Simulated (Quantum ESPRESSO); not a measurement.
**E(M) of LiVS2**

Aim: the energy of LiVS2 as a function of the total spin moment of its primitive cell.

Method: PBEsol; plane waves with GBRV 1.5 PBEsol potentials, no spin-orbit coupling, in Quantum ESPRESSO 7.5.

### Step 1. The structure

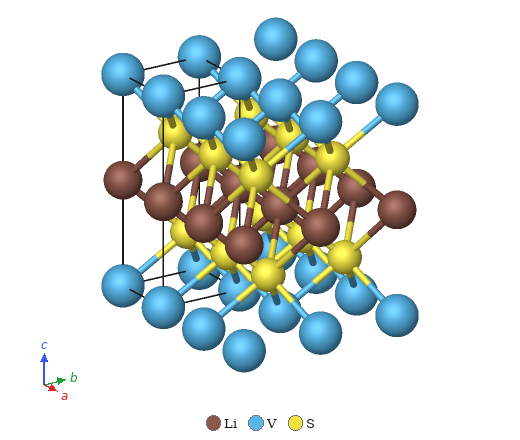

Start, viewed slightly off an axis; lithium brown, vanadium blue, sulfur yellow. 3×2×1 cells are drawn. Bonds to atoms that aren't drawn are left out. Some periodic images of atoms are drawn too.

The cell comes from the Crystallography Open Database.

### Step 2. The free run

Contents of pw.in:

```
&CONTROL
  calculation = 'scf'
  prefix = 'pwscf'
  outdir = './tmp'
  pseudo_dir = './pseudo'
  disk_io = 'nowf'
/
&SYSTEM
  ibrav = 0
  nat = 4
  ntyp = 3
  ecutwfc = 40
  ecutrho = 280
  nbnd = 23
  occupations = 'smearing'
  smearing = 'fd'
  degauss = 0.00734986
  nspin = 2
  starting_magnetization(1) = 0
  starting_magnetization(2) = 0.1538
  starting_magnetization(3) = 0
/
&ELECTRONS
  conv_thr = 8d-09
  electron_maxstep = 150
  mixing_beta = 0.3
/
ATOMIC_SPECIES
Li      6.9400 li_pbesol_v1.4.uspp.F.UPF
V      50.9415 v_pbesol_v1.4.uspp.F.UPF
S      32.0600 s_pbesol_v1.4.uspp.F.UPF
CELL_PARAMETERS angstrom
   3.3803000000    0.0000000000    0.0000000000
  -1.6901500000    2.9274256724    0.0000000000
   0.0000000000    0.0000000000    6.1381000000
ATOMIC_POSITIONS crystal
Li      0.0000000000    0.0000000000    0.5000000000
V       0.0000000000    0.0000000000    0.0000000000
S       0.3333333333    0.6666666667    0.2350000000
S       0.6666666667    0.3333333333    0.7650000000
K_POINTS automatic
8 8 4 0 0 0
```

Run with:

```console
$ OMP_NUM_THREADS=1 mpirun -n 2 pw.x -nk 2 -in pw.in > pw.out
```

The program printed:

```text
Program PWSCF v.7.5 starts

     Message from routine setup:
     using ibrav=0 with symmetry is DISCOURAGED, use correct ibrav instead

     K-points division:     npool     =       2
     Subspace diagonalization in iterative solution of the eigenvalue problem:

     G-vector sticks info
     --------------------
     sticks:   dense  smooth     PW     G-vecs:    dense   smooth      PW
     Sum         793     451    139                32353    14009    2359

     Using Slab Decomposition

     bravais-lattice index     =            0
     lattice parameter (alat)  =       6.3878  a.u.
     unit-cell volume          =     409.8941 (a.u.)^3
     number of atoms/cell      =            4
     number of atomic types    =            3
     number of electrons       =        28.00
     number of Kohn-Sham states=           23
     kinetic-energy cutoff     =      40.0000  Ry
     charge density cutoff     =     280.0000  Ry
     scf convergence threshold =      8.0E-09
     mixing beta               =       0.3000
     number of iterations used =            8  plain     mixing
     Exchange-correlation= SLA  PW   PSX  PSC
                           (   1   4  10   8   0   0   0)

     celldm(1)=   6.387841  celldm(2)=   0.000000  celldm(3)=   0.000000
     celldm(4)=   0.000000  celldm(5)=   0.000000  celldm(6)=   0.000000

     crystal axes: (cart. coord. in units of alat)
               a(1) = (   1.000000   0.000000   0.000000 )
               a(2) = (  -0.500000   0.866025   0.000000 )
               a(3) = (   0.000000   0.000000   1.815845 )

     reciprocal axes: (cart. coord. in units 2 pi/alat)
               b(1) = (  1.000000  0.577350 -0.000000 )
               b(2) = (  0.000000  1.154701  0.000000 )
               b(3) = (  0.000000 -0.000000  0.550708 )

     PseudoPot. # 1 for Li read from file:
     li_pbesol_v1.4.uspp.F.UPF
     Pseudo is Ultrasoft, Zval =  3.0
     Generated by new atomic code, or converted to UPF format
     Using radial grid of  751 points,  5 beta functions with:
                l(1) =   0
                l(2) =   0
                l(3) =   0
                l(4) =   1
                l(5) =   1
     Q(r) pseudized with 10 coefficients,  rinner =    1.150   1.150   1.150

     PseudoPot. # 2 for V  read from file:
     v_pbesol_v1.4.uspp.F.UPF
     Pseudo is Ultrasoft + core correction, Zval = 13.0
     Generated by new atomic code, or converted to UPF format
     Using radial grid of  853 points,  6 beta functions with:
                l(1) =   0
                l(2) =   0
                l(3) =   1
                l(4) =   1
                l(5) =   2
                l(6) =   2
     Q(r) pseudized with  8 coefficients,  rinner =    1.100   1.100   1.100
                                                       1.100   1.100

     PseudoPot. # 3 for S  read from file:
     s_pbesol_v1.4.uspp.F.UPF
     Pseudo is Ultrasoft + core correction, Zval =  6.0
     Generated by new atomic code, or converted to UPF format
     Using radial grid of  907 points,  6 beta functions with:
                l(1) =   0
                l(2) =   0
                l(3) =   1
                l(4) =   1
                l(5) =   2
                l(6) =   2
     Q(r) pseudized with  8 coefficients,  rinner =    1.300   1.300   1.300
                                                       1.300   1.300

     atomic species   valence    mass     pseudopotential
     Li                3.00     6.94000     Li( 1.00)
     V                13.00    50.94150     V ( 1.00)
     S                 6.00    32.06000     S ( 1.00)

     Starting magnetic structure
     atomic species   magnetization
     Li              0.000
     V               0.154
     S               0.000

     12 Sym. Ops., with inversion, found

   Cartesian axes

     site n.     atom                  positions (alat units)
         1        Li     tau(   1) = (   0.0000000   0.0000000   0.9079224  )
         2        V      tau(   2) = (   0.0000000   0.0000000   0.0000000  )
         3        S      tau(   3) = (  -0.0000000   0.5773503   0.4267235  )
         4        S      tau(   4) = (   0.5000000   0.2886751   1.3891212  )

     number of k points=    35  Fermi-Dirac smearing, width (Ry)=  0.0073
                       cart. coord. in units 2pi/alat
        k(    1) = (   0.0000000   0.0000000   0.0000000), wk =   0.0039062
        k(    2) = (   0.0000000   0.0000000   0.1376770), wk =   0.0078125
        k(    3) = (   0.0000000   0.0000000  -0.2753539), wk =   0.0039062
        k(    4) = (   0.0000000   0.1443376   0.0000000), wk =   0.0234375
        k(    5) = (   0.0000000   0.1443376   0.1376770), wk =   0.0234375
        [... 30 further k-points ...]

     Dense  grid:    32353 G-vectors     FFT dimensions: (  36,  36,  64)

     Smooth grid:    14009 G-vectors     FFT dimensions: (  25,  25,  48)

     Check: negative core charge=   -0.000001
     Generating pointlists ...
     new r_m :   0.3100 (alat units)  1.9804 (a.u.) for type    1
     new r_m :   0.2961 (alat units)  1.8917 (a.u.) for type    2
     new r_m :   0.2961 (alat units)  1.8917 (a.u.) for type    3

     Initial potential from superposition of free atoms

     starting charge      27.5480, renormalised to      28.0000

     negative rho (up, down):  5.615E-04 4.101E-04
     Starting wfcs are   23 randomized atomic wfcs

     Self-consistent Calculation

     iteration #  1     ecut=    40.00 Ry     beta= 0.30
     Davidson diagonalization with overlap
     ethr =  1.00E-02,  avg # of iterations =  5.6

     negative rho (up, down):  6.088E-04 6.070E-04

     total energy              =    -207.17343380 Ry
     estimated scf accuracy    <       1.68271453 Ry

     total magnetization       =     0.88 Bohr mag/cell
     absolute magnetization    =     0.94 Bohr mag/cell

     iteration #  2     ecut=    40.00 Ry     beta= 0.30
     Davidson diagonalization with overlap
     ethr =  6.01E-03,  avg # of iterations =  2.2

     negative rho (up, down):  4.486E-04 5.799E-04

     total energy              =    -207.14330231 Ry
     estimated scf accuracy    <       4.38983505 Ry

     total magnetization       =     1.64 Bohr mag/cell
     absolute magnetization    =     1.94 Bohr mag/cell

     iteration #  3     ecut=    40.00 Ry     beta= 0.30
     Davidson diagonalization with overlap
     ethr =  6.01E-03,  avg # of iterations =  1.3

     negative rho (up, down):  4.093E-04 6.493E-04

     total energy              =    -207.70806942 Ry
     estimated scf accuracy    <       0.18568793 Ry

     total magnetization       =     1.20 Bohr mag/cell
     absolute magnetization    =     1.28 Bohr mag/cell

     [... further iterations left out ...]

     iteration # 15     ecut=    40.00 Ry     beta= 0.30
     Davidson diagonalization with overlap
     ethr =  6.55E-10,  avg # of iterations =  2.9

     negative rho (up, down):  1.553E-04 9.456E-04

     total energy              =    -207.70907398 Ry
     estimated scf accuracy    <       0.00000005 Ry

     total magnetization       =     1.50 Bohr mag/cell
     absolute magnetization    =     1.60 Bohr mag/cell

     iteration # 16     ecut=    40.00 Ry     beta= 0.30
     Davidson diagonalization with overlap
     ethr =  1.81E-10,  avg # of iterations =  4.0

     negative rho (up, down):  1.570E-04 9.442E-04

     total energy              =    -207.70907534 Ry
     estimated scf accuracy    <       0.00000003 Ry

     total magnetization       =     1.51 Bohr mag/cell
     absolute magnetization    =     1.61 Bohr mag/cell

     iteration # 17     ecut=    40.00 Ry     beta= 0.30
     Davidson diagonalization with overlap
     ethr =  8.99E-11,  avg # of iterations =  3.1

     negative rho (up, down):  1.559E-04 9.452E-04

     total energy              =    -207.70907563 Ry
     estimated scf accuracy    <          8.3E-09 Ry

     total magnetization       =     1.51 Bohr mag/cell
     absolute magnetization    =     1.60 Bohr mag/cell

     iteration # 18     ecut=    40.00 Ry     beta= 0.30
     Davidson diagonalization with overlap
     ethr =  2.96E-11,  avg # of iterations =  3.3

     negative rho (up, down):  1.559E-04 9.451E-04

     Magnetic moment per site  (integrated on atomic sphere of radius R)
     atom   1 (R=0.310)  charge=  2.3783  magn=  0.0043
     atom   2 (R=0.296)  charge= 10.7993  magn=  1.2614
     atom   3 (R=0.296)  charge=  4.2077  magn= -0.0085
     atom   4 (R=0.296)  charge=  4.2077  magn= -0.0085

     End of self-consistent calculation

     [... lines left out ...]
     the Fermi energy is     9.0319 ev

!    total energy              =    -207.70907589 Ry
     estimated scf accuracy    <          2.2E-09 Ry
     smearing contrib. (-TS)   =      -0.00826230 Ry
     internal energy E=F+TS    =    -207.70081359 Ry

     The total energy is F=E-TS. E is the sum of the following terms:
     one-electron contribution =    -105.63567436 Ry
     hartree contribution      =      61.63885593 Ry
     xc contribution           =     -39.61784696 Ry
     ewald contribution        =    -124.08614820 Ry

     total magnetization       =     1.51 Bohr mag/cell
     absolute magnetization    =     1.61 Bohr mag/cell

     convergence has been achieved in  18 iterations

=------------------------------------------------------------------------------=
   JOB DONE.
=------------------------------------------------------------------------------=
```

The job ended after 71 s (2 MPI ranks of Intel Xeon Platinum 8175M at 2.50GHz (Skylake/Cascade Lake), shared host; peak memory 0.32 GiB).

Spin moment in the atom's sphere by atom:

```csv
atom,spin moment in the atom's sphere (μB)
Li1,0.00
V2,1.26
S3,-0.01
S4,-0.01
```

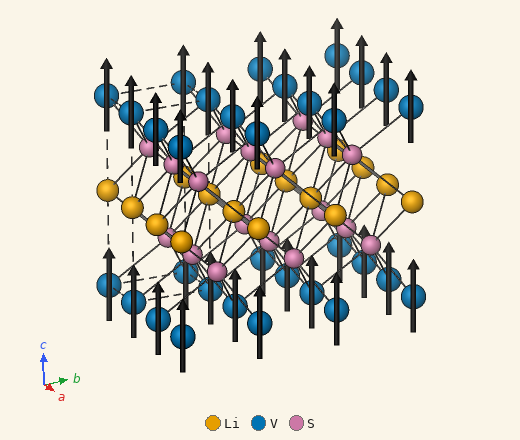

Spin moment in the atom's sphere as arrows, the longest 1.26 μB. Up and down stand for the sign. Arrows give size and sign along the axis of quantisation, drawn up and down the page. Bonds to atoms that aren't drawn are left out. 3×3×1 cells are drawn. Some periodic images of atoms are drawn too.

Read from the output:

```yaml
smearing_term_ts: 0.1124 eV
magnetization: 1.511 μB
absolute_magnetization: 1.606 μB
final_state: ferromagnetic
```

### Step 3. Moment fixed at 0 μB

The two spin channels are filled to separate Fermi energies, so that the total moment meets the target. Half of the up one less the down one is the slope dE/dM.

pw.in: that of step 2 with these lines changed.

```diff
@@ -19,4 +19,5 @@
   starting_magnetization(1) = 0
-  starting_magnetization(2) = 0.1538
+  starting_magnetization(2) = 0.0077
   starting_magnetization(3) = 0
+  tot_magnetization = 0
 /
```

The program printed:

```text
     [... lines left out ...]
Program PWSCF v.7.5 starts
     [... lines left out ...]
     number of atoms/cell      =            4
     [... lines left out ...]
     number of electrons       =        28.00 (up:  14.00, down:  14.00)
     number of Kohn-Sham states=           23
     kinetic-energy cutoff     =      40.0000  Ry
     charge density cutoff     =     280.0000  Ry
     scf convergence threshold =      8.0E-09
     [... lines left out ...]
     12 Sym. Ops., with inversion, found
     [... lines left out ...]
     number of k points=    35  Fermi-Dirac smearing, width (Ry)=  0.0073
     [... lines left out ...]
     iteration # 14     ecut=    40.00 Ry     beta= 0.30
     [... lines left out ...]
     Magnetic moment per site  (integrated on atomic sphere of radius R)
     atom   1 (R=0.310)  charge=  2.3777  magn= -0.0000
     atom   2 (R=0.296)  charge= 10.7869  magn=  0.0000
     atom   3 (R=0.296)  charge=  4.1958  magn= -0.0000
     atom   4 (R=0.296)  charge=  4.1958  magn= -0.0000
     [... lines left out ...]
     the spin up/dw Fermi energies are     9.0768    9.0769 ev
!    total energy              =    -207.70897455 Ry
     estimated scf accuracy    <          2.2E-09 Ry
     smearing contrib. (-TS)   =      -0.00620748 Ry
     [... lines left out ...]
     total magnetization       =     0.00 Bohr mag/cell
     absolute magnetization    =     0.00 Bohr mag/cell
     convergence has been achieved in  14 iterations
```

It took 63 s on 2 MPI ranks; peak memory 0.32 GiB; 2.1 min of CPU time.

Numbers from this step:

* magnetization: 0 μB
* absolute magnetization: 0 μB
* half the difference of the two Fermi energies: 0 meV
* largest moment: 0 μB

### Step 4. Moment fixed at 0.264 μB

pw.in: that of step 3 with these lines changed.

```diff
@@ -19,5 +19,5 @@
   starting_magnetization(1) = 0
-  starting_magnetization(2) = 0.0077
+  starting_magnetization(2) = 0.0203
   starting_magnetization(3) = 0
-  tot_magnetization = 0
+  tot_magnetization = 0.264
 /
```

The program printed:

```text
     [... lines left out ...]
Program PWSCF v.7.5 starts
     [... lines left out ...]
     number of atoms/cell      =            4
     [... lines left out ...]
     number of electrons       =        28.00 (up:  14.13, down:  13.87)
     number of Kohn-Sham states=           23
     kinetic-energy cutoff     =      40.0000  Ry
     charge density cutoff     =     280.0000  Ry
     scf convergence threshold =      8.0E-09
     [... lines left out ...]
     12 Sym. Ops., with inversion, found
     [... lines left out ...]
     number of k points=    35  Fermi-Dirac smearing, width (Ry)=  0.0073
     [... lines left out ...]
     iteration # 14     ecut=    40.00 Ry     beta= 0.30
     [... lines left out ...]
     Magnetic moment per site  (integrated on atomic sphere of radius R)
     atom   1 (R=0.310)  charge=  2.3777  magn=  0.0010
     atom   2 (R=0.296)  charge= 10.7870  magn=  0.2221
     atom   3 (R=0.296)  charge=  4.1964  magn= -0.0008
     atom   4 (R=0.296)  charge=  4.1964  magn= -0.0008
     [... lines left out ...]
     the spin up/dw Fermi energies are     9.0748    9.0637 ev
!    total energy              =    -207.70892337 Ry
     estimated scf accuracy    <          7.6E-09 Ry
     smearing contrib. (-TS)   =      -0.00636133 Ry
     [... lines left out ...]
     total magnetization       =     0.26 Bohr mag/cell
     absolute magnetization    =     0.28 Bohr mag/cell
     convergence has been achieved in  14 iterations
```

The job ended after 65 s (2 MPI ranks; peak memory 0.32 GiB).

Spin moment in the atom's sphere by atom:

```csv
atom,spin moment in the atom's sphere (μB)
Li1,0.001
V2,0.222
S3,-0.001
S4,-0.001
```

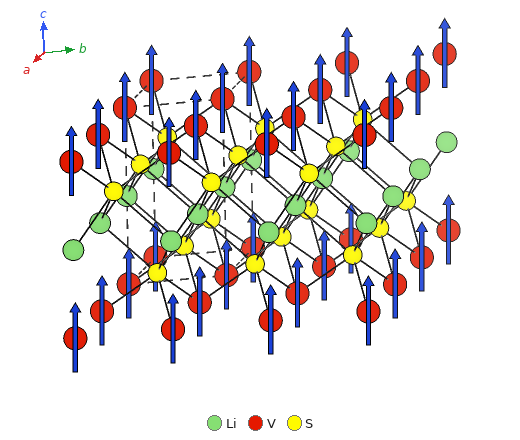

Spin moment in the atom's sphere as arrows, the longest 0.222 μB. Up and down stand for the sign. Arrows give size and sign along the axis of quantisation, drawn up and down the page. Bonds to atoms that aren't drawn are left out. 3×3×1 cells are drawn. Some periodic images of atoms are drawn too.

This step gave:

- magnetization: 0.264 μB
- absolute magnetization: 0.278 μB
- half the difference of the two Fermi energies: 5.5 meV

### Step 5. Moment fixed at 0.528 μB

pw.in: that of step 4 with these lines changed.

```diff
@@ -19,5 +19,5 @@
   starting_magnetization(1) = 0
-  starting_magnetization(2) = 0.0203
+  starting_magnetization(2) = 0.0406
   starting_magnetization(3) = 0
-  tot_magnetization = 0.264
+  tot_magnetization = 0.528
 /
```

The program printed:

```text
     [... lines left out ...]
Program PWSCF v.7.5 starts
     [... lines left out ...]
     number of atoms/cell      =            4
     [... lines left out ...]
     number of electrons       =        28.00 (up:  14.26, down:  13.74)
     number of Kohn-Sham states=           23
     kinetic-energy cutoff     =      40.0000  Ry
     charge density cutoff     =     280.0000  Ry
     scf convergence threshold =      8.0E-09
     [... lines left out ...]
     12 Sym. Ops., with inversion, found
     [... lines left out ...]
     number of k points=    35  Fermi-Dirac smearing, width (Ry)=  0.0073
     [... lines left out ...]
     iteration # 15     ecut=    40.00 Ry     beta= 0.30
     [... lines left out ...]
     Magnetic moment per site  (integrated on atomic sphere of radius R)
     atom   1 (R=0.310)  charge=  2.3779  magn=  0.0016
     atom   2 (R=0.296)  charge= 10.7876  magn=  0.4461
     atom   3 (R=0.296)  charge=  4.1979  magn= -0.0025
     atom   4 (R=0.296)  charge=  4.1979  magn= -0.0025
     [... lines left out ...]
     the spin up/dw Fermi energies are     9.0640    9.0473 ev
!    total energy              =    -207.70877334 Ry
     estimated scf accuracy    <          3.5E-09 Ry
     smearing contrib. (-TS)   =      -0.00698315 Ry
     [... lines left out ...]
     total magnetization       =     0.53 Bohr mag/cell
     absolute magnetization    =     0.56 Bohr mag/cell
     convergence has been achieved in  15 iterations
```

Run time: 68 s. Hardware: 2 MPI ranks; peak memory 0.28 GiB.

Numbers from this step:

```
magnetization                                 : 0.528 μB
absolute magnetization                        : 0.56 μB
half the difference of the two Fermi energies : 8.4 meV
largest moment                                : 0.4461 μB
```

[end of part 1 of 2]

[Logs and program files are shortened in this print: banners, set-up blocks, solver, clock and traceback lines can be left out without a mark of their own.]

[Logs are printed without paths, hosts, clocks, repeated set-up lines and the standing remarks that a program may print on its own settings, such as how far it seeks lower states.]

[Hosts, paths, dates, database ids (printed as entryN), source tags and the programs' standing remarks are cut or masked in the printed files.]

[Where a cell is said to come from a database of computed structures, the database is the Materials Project.]
